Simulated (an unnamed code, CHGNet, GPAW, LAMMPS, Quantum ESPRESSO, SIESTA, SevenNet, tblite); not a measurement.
# Quantum ESPRESSO on glassy 40SiO2-28Al2O3-16Li2O-16SrO (mol %) (85 atoms): settings compared

How far do other settings of Quantum ESPRESSO move the forces in glassy 40SiO2-28Al2O3-16Li2O-16SrO (mol %) (85 atoms)? One run of the same program serves as the yardstick.

Calculated with Quantum ESPRESSO 7.5; the method is named at each step.

## Step 1: The starting structure

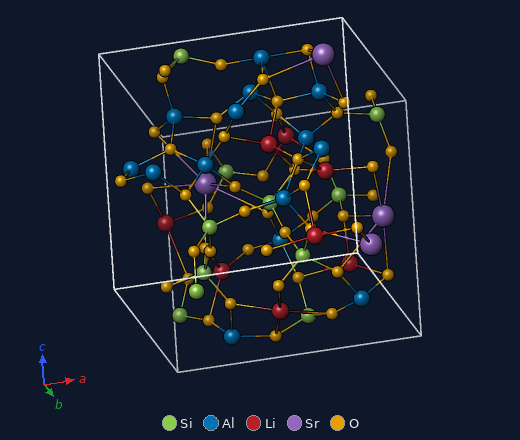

Start, viewed from a free direction; silicon green, aluminium blue, lithium red, strontium purple, oxygen orange. Some periodic images of atoms are drawn too.

The cell holds 85 atoms: 10 Si, 14 Al, 8 Li, 4 Sr and 49 O. Its edges and angles: a = 9.957 Å, b = 9.957 Å, c = 9.957 Å, α = 90.0°, β = 90.0°, γ = 90.0°. 85 atoms (10 Si, 14 Al, 8 Li, 4 Sr, 49 O) placed at random at 3.11 g/cm³, melted at 4000 K for 10 ps at fixed volume with the Morse and Coulomb pair potential with partial charges (Pedone, Malavasi, Menziani, Cormack and Segre, J. Phys. Chem. B 110, 11780 (2006)). Quenched from 4000 K to 300 K at 6 K/ps and fixed volume, held 5 ps, then minimised at fixed cell.

The yardstick, on the same geometry:

| Quantity | Value |
| --- | --- |
| method | Kohn-Sham DFT, PBE, SSSP efficiency 1.3.0 pseudopotentials, plane waves (Quantum ESPRESSO 7.5); sssp-pbe-1.3.0-efficiency, cutoffs 60/480 Ry, Γ point |
| r.m.s. force component | 0.7764 eV/Å |
| longest force | 3.004 eV/Å |
| pressure | 7.794 GPa |
| gap (highest filled to lowest empty level) | 3.648 eV |
| time | 5.9 min on 2 MPI ranks of Arm Neoverse V1, shared host |
| CPU time | 12 min |

## Step 2: PBE+D3(BJ), sssp-1.3.0-efficiency, 60/480 Ry

Method: Kohn-Sham DFT, PBE+D3(BJ), SSSP efficiency 1.3.0 pseudopotentials, plane waves.

File pw.in:

```
&control
  calculation = 'scf'
  pseudo_dir = './pseudo'
  outdir = './tmp'
  disk_io = 'none'
  tprnfor = .true.
  tstress = .true.
/
&system
  ibrav = 0
  nat = 85
  ntyp = 5
  ecutwfc = 60
  ecutrho = 480
  nosym = .true.
  occupations = 'smearing'
  smearing = 'fd'
  degauss = 0.003675
  vdw_corr = 'dft-d3'
  dftd3_version = 4
  dftd3_threebody = .false.
/
&electrons
  conv_thr = 4.3e-07
  electron_maxstep = 100
  mixing_beta = 0.4
  mixing_mode = 'plain'
  diagonalization = 'david'
/
ATOMIC_SPECIES
Si 28.085 Si.upf
Al 26.982 Al.upf
Li 6.940 Li.upf
Sr 87.620 Sr.upf
O 15.999 O.upf
CELL_PARAMETERS angstrom
9.95650 0.00000 0.00000
0.00000 9.95650 0.00000
0.00000 0.00000 9.95650
ATOMIC_POSITIONS crystal
Si 0.04427 0.91730 0.20631
Si 0.96917 0.62312 0.81270
Si 0.34992 0.23476 0.29272
Si 0.29552 0.16497 0.00364
Si 0.56872 0.90855 0.12087
Si 0.66829 0.45665 0.20129
Si 0.73821 0.84892 0.58560
Si 0.24255 0.53581 0.22241
Si 0.26593 0.93305 0.78749
Si 0.52846 0.54697 0.48004
Al 0.03206 0.29280 0.61008
Al 0.83611 0.71196 0.08335
Al 0.48357 0.86815 0.44071
Al 0.33600 0.28947 0.57943
Al 0.53369 0.04097 0.68685
Al 0.67990 0.59535 0.74878
Al 0.18079 0.04035 0.48349
Al 0.80636 0.34070 0.83553
Al 0.85811 0.09901 0.50050
Al 0.19834 0.39134 0.84099
Al 0.50368 0.43647 0.91349
Al 0.28364 0.77334 0.02830
Al 0.61886 0.17638 0.95118
Al 0.66905 0.19115 0.35147
Li 0.80616 0.10864 0.14132
Li 0.79375 0.40970 0.52544
Li 0.54915 0.80626 0.85204
Li 0.76000 0.86788 0.29826
Li 0.51678 0.64851 0.05720
Li 0.25063 0.81587 0.32655
Li 0.59483 0.31163 0.63476
Li 0.02278 0.86596 0.58229
Sr 0.25174 0.62788 0.63123
Sr 0.98644 0.29970 0.14430
Sr 0.96611 0.62341 0.38248
Sr 0.91025 0.01407 0.86247
O 0.17174 0.97271 0.66308
O 0.99477 0.04238 0.12271
O 0.02097 0.15020 0.50986
O 0.60432 0.94445 0.55048
O 0.68881 0.80865 0.07528
O 0.73953 0.32293 0.25722
O 0.56488 0.60494 0.87240
O 0.85104 0.96196 0.60704
O 0.78776 0.06066 0.34064
O 0.48008 0.69891 0.49801
O 0.83192 0.51992 0.80459
O 0.19285 0.31327 0.67660
O 0.35579 0.45110 0.83169
O 0.77152 0.76260 0.46141
O 0.41800 0.92107 0.74223
O 0.63163 0.34790 0.82366
O 0.30971 0.38752 0.25072
O 0.64389 0.51968 0.59373
O 0.78107 0.56028 0.15060
O 0.92393 0.26103 0.74265
[... 25 atom lines left out ...]
O 0.41561 0.43671 0.52585
O 0.18704 0.28000 0.97116
O 0.09212 0.51489 0.17843
O 0.70666 0.76521 0.71492
K_POINTS gamma
```

Command:

```sh
> OMP_NUM_THREADS=1 mpirun -np 2 pw.x -in pw.in > output.txt
```

Output:

```text
Program PWSCF
     gamma-point specific algorithms are used
     Parallelization info
     sticks:   dense  smooth     PW     G-vecs:    dense   smooth      PW
     Min        6760    3384    843               591631   209173   26149
     Max        6765    3385    850               591632   209176   26150
     Sum       13525    6769   1693              1183263   418349   52299
     bravais-lattice index     =            0
     lattice parameter (alat)  =      18.8151  a.u.
     unit-cell volume          =    6660.6513 (a.u.)^3
     number of atoms/cell      =           85
     number of atomic types    =            5
     number of electrons       =       440.00
     number of Kohn-Sham states=          264
     kinetic-energy cutoff     =      60.0000  Ry
     charge density cutoff     =     480.0000  Ry
     scf convergence threshold =      4.3E-07
     mixing beta               =       0.4000
     number of iterations used =            8  plain     mixing
     Exchange-correlation= SLA  PW   PBX  PBC
                           (   1   4   3   4   0   0   0)
     crystal axes: (cart. coord. in units of alat)
               a(1) = (   1.000000   0.000000   0.000000 )
               a(2) = (   0.000000   1.000000   0.000000 )
               a(3) = (   0.000000   0.000000   1.000000 )
     reciprocal axes: (cart. coord. in units 2 pi/alat)
               b(1) = (  1.000000  0.000000  0.000000 )
               b(2) = (  0.000000  1.000000  0.000000 )
               b(3) = (  0.000000  0.000000  1.000000 )
     PseudoPot. # 1 for Si:
     Pseudo is Ultrasoft + core correction, Zval =  4.0
     PseudoPot. # 2 for Al:
     Pseudo is Projector augmented-wave + core cor, Zval =  3.0
     PseudoPot. # 3 for Li:
     Pseudo is Ultrasoft, Zval =  3.0
     PseudoPot. # 4 for Sr:
     Pseudo is Ultrasoft + core correction, Zval = 10.0
     PseudoPot. # 5 for O :
     Pseudo is Projector augmented-wave + core cor, Zval =  6.0
     atomic species   valence    mass     pseudopotential
     Si                4.00    28.08500     Si( 1.00)
     Al                3.00    26.98200     Al( 1.00)
     Li                3.00     6.94000     Li( 1.00)
     Sr               10.00    87.62000     Sr( 1.00)
     O                 6.00    15.99900     O ( 1.00)
     No symmetry found
   Cartesian axes
     --------------------------------------------
     DFT-D3 Dispersion Correction (no 3-body):
     --------------------------------------------
       Reference C6 values for interpolation:
         atom   Coordination number   C6
         Li         0.000          2326.89
         Li         0.987           170.64
         O          0.000            31.01
[...]
Sr         0.980          4625.32
         Sr         1.914           983.49
       Values used:
         atom   Coordination number  R0_AB[au]  C6      C8
         Si         7.467            3.583    299.55  21425.58
         Si         6.255            3.583    299.55  21425.58
         Si         5.425            3.583    299.55  21425.58
[...]
O          2.974            2.345     20.74    418.58
         O          3.104            2.345     20.74    418.58
         Molecular C6 ( Ry / a.u.^6 ) =    716856.93
     number of k points=     1  Fermi-Dirac smearing, width (Ry)=  0.0037
                       cart. coord. in units 2pi/alat
        k(    1) = (   0.0000000   0.0000000   0.0000000), wk =   2.0000000
     Dense  grid:   591632 G-vectors     FFT dimensions: ( 135, 135, 135)
     Smooth grid:   209175 G-vectors     FFT dimensions: (  96,  96,  96)
     Initial potential from superposition of free atoms
     starting charge     436.2217, renormalised to     440.0000
     negative rho (up, down):  2.570E-01 0.000E+00
     Starting wfcs are  384 randomized atomic wfcs
     Self-consistent Calculation
     iteration #  1     ecut=    60.00 Ry     beta= 0.40
     negative rho (up, down):  2.568E-01 0.000E+00
     total energy              =   -3111.70642053 Ry
     estimated scf accuracy    <      19.12884195 Ry
     iteration #  2     ecut=    60.00 Ry     beta= 0.40
     negative rho (up, down):  2.592E-01 0.000E+00
     total energy              =   -3116.12210751 Ry
     estimated scf accuracy    <       0.89249434 Ry
     iteration #  3     ecut=    60.00 Ry     beta= 0.40
[...]
total energy              =   -3116.18487224 Ry
     estimated scf accuracy    <       0.33642742 Ry
[...]
total energy              =   -3116.22830312 Ry
[...]
iteration # 11     ecut=    60.00 Ry     beta= 0.40
[...]
total energy              =   -3116.22830424 Ry
     estimated scf accuracy    <       0.00000061 Ry
     iteration # 12     ecut=    60.00 Ry     beta= 0.40
[...]
End of self-consistent calculation
          k = 0.0000 0.0000 0.0000 ( 26150 PWs)   bands (ev):
   -39.1978 -38.9262 -38.7127 -38.5420 -38.2362 -38.0480 -38.0235 -37.8766
   -29.0985 -28.6488 -28.3296 -27.4823 -14.8411 -14.7363 -14.5617 -14.4675
   -14.4053 -14.0926 -14.0366 -13.9367 -13.9151 -13.7209 -13.6560 -13.4353
[...]
12.6802  12.7272  12.8192  12.8919  12.9170  12.9491  13.0094  13.0358
    13.0777  13.2281  13.2523  13.3278  13.3784  13.4303  13.4827  13.5454
     the Fermi energy is     7.3275 ev
!    total energy              =   -3116.22830435 Ry
     estimated scf accuracy    <       0.00000004 Ry
     smearing contrib. (-TS)   =      -0.00000000 Ry
     internal energy E=F+TS    =   -3116.22830435 Ry
     The total energy is F=E-TS. E is the sum of the following terms:
     one-electron contribution =    -759.15397917 Ry
     hartree contribution      =     625.07726896 Ry
     xc contribution           =    -574.29100374 Ry
     ewald contribution        =   -1455.63133461 Ry
     DFT-D3 Dispersion         =      -1.14610924 Ry
     one-center paw contrib.   =    -951.08314655 Ry
     convergence has been achieved in  12 iterations
     negative rho (up, down):  2.643E-01 0.000E+00
     Forces acting on atoms (cartesian axes, Ry/au):
     atom    1 type  1   force =     0.02992688   -0.01104196   -0.01673533
     atom    2 type  1   force =    -0.03598846   -0.01751137   -0.01895032
     atom    3 type  1   force =     0.00703390    0.04568802   -0.03861684
[...]
atom   84 type  5   force =    -0.10331036   -0.03860462   -0.02379636
     atom   85 type  5   force =    -0.01578246   -0.00315549    0.08883873
     Total force =     0.482351     Total SCF correction =     0.000428
     Computing stress (Cartesian axis) and pressure
     negative rho (up, down):  2.643E-01 0.000E+00
          total   stress  (Ry/bohr**3)                   (kbar)     P=       51.72
   0.00046730   0.00002070   0.00004475           68.74        3.05        6.58
   0.00002070   0.00031397   0.00003042            3.05       46.19        4.47
   0.00004475   0.00003042   0.00027348            6.58        4.47       40.23
     Message from routine punch:
     Nothing written, as per user request (disk_io='none')
```

The job ended after 5.9 min (2 MPI ranks of Arm Neoverse V1, shared host; peak memory 2.9 GiB).

Banners, paths, timers and routine set-up lines are dropped from the logs unmarked, and long logs keep their key lines alone; longer cuts are marked.

Against the reference:

```
r.m.s. force component                           : 0.7766 eV/Å
r.m.s. difference of force components            : 6.748 meV/Å
longest difference of force vectors              : 30.1 meV/Å
force difference over r.m.s. force               : 0.8691 %
slope of forces against the reference's          : 1
correlation of force components                  : 1
gap (highest filled to lowest empty level) : 3.648 eV
gap difference                                   : 0 eV
pressure                                         : 5.172 GPa
pressure difference                              : -2.622 GPa
```

Length of the force difference by element (eV/Å):

```csv
element,atoms,mean,most
Al,14,0.012,0.021
Li,8,0.011,0.018
O,49,0.007,0.013
Si,10,0.019,0.030
Sr,4,0.015,0.026
```

Levels nearest the highest filled one (eV from it): -1.05, -1.01, -0.93, -0.90, -0.81, -0.79, -0.75, -0.67, -0.45, -0.36, -0.11, 0.00, 3.65, 4.79, 5.09, 5.33, 5.37, 5.45, 5.57, 5.79, 5.81, 5.89, 6.01, 6.03.

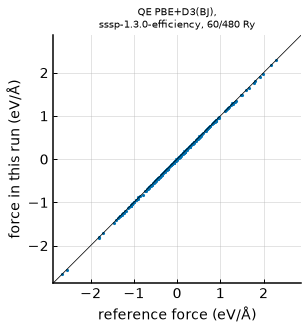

Force components against those of the reference; the line marks equality.

A closer look about O50, which bears the longest force: 9 atoms, nearest first, numbered in the order of the input, with positions taken from that point.

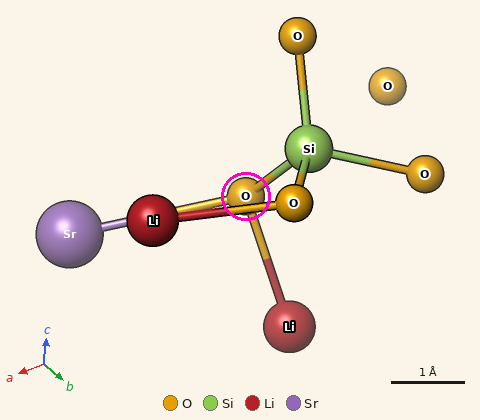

The atoms of the table, within 3.0 Å (arrows a, b, c point along x, y, z); some may hide others; the central atom is ringed.

```csv
atom,x,y,z,distance (Å),bonds,Fx,Fy,Fz (eV/Å)
O50,0.00,0.00,0.00,0.00,3,0.96,-1.25,-2.56
Si7,-0.33,0.86,1.24,1.54,4,-0.65,0.06,-0.65
Li28,-0.11,1.05,-1.62,1.94,5,-0.04,0.13,0.52
Sr35,1.94,-1.39,-0.79,2.51,7,0.46,-0.67,0.05
O44,0.79,1.98,1.45,2.58,4,1.80,0.40,1.65
O85,-0.65,0.03,2.52,2.61,3,-0.41,-0.08,2.28
O40,-1.66,1.81,0.89,2.61,3,-0.37,0.47,0.06
Li32,2.50,1.03,1.20,2.96,4,-0.50,-0.29,0.55
O46,-2.90,-0.63,0.36,2.99,3,-0.95,0.54,0.33
```

Forces lie 0.87 % from the reference's, at 1.0 times its CPU time.

## Step 3: Results

* force difference from the reference: QE PBE+D3(BJ), sssp-1.3.0-efficiency, 60/480 Ry, 0.87 %
* its CPU time: 12 min

What this shows: In the reference's own program, potentials and cutoffs, a change of model alone moves forces by 0.87 % (QE PBE+D3(BJ), sssp-1.3.0-efficiency, 60/480 Ry). The reference's pressure holds the uncorrected Pulay stress of its 60 Ry basis, so small pressure differences, and their order, may be the reference's own error. The quench rate of 6 K/ps is many orders above laboratory rates, so the cell is likely richer in defects and strain than a real sample. The network of bonds at the start is that of the classical potential that made the cell, and needn't be the one that DFT or experiment would give. The reference's pressure of 7.8 GPa belongs to a cell and atoms that aren't relaxed at this level. The electronic-structure runs sample only Γ, in a cell whose shortest periodic width is 10 Å.

[Also dropped from logs without a mark: logging warnings of Python, and SIESTA's first energy breakdown and zero terms.]

[Logs are printed without paths, hosts, clocks, repeated set-up lines and the standing remarks that a program may print on its own settings, such as how far it seeks lower states.]

[Hosts, paths, dates, database ids (printed as entryN), source tags and the programs' standing remarks are cut or masked in the printed files.]
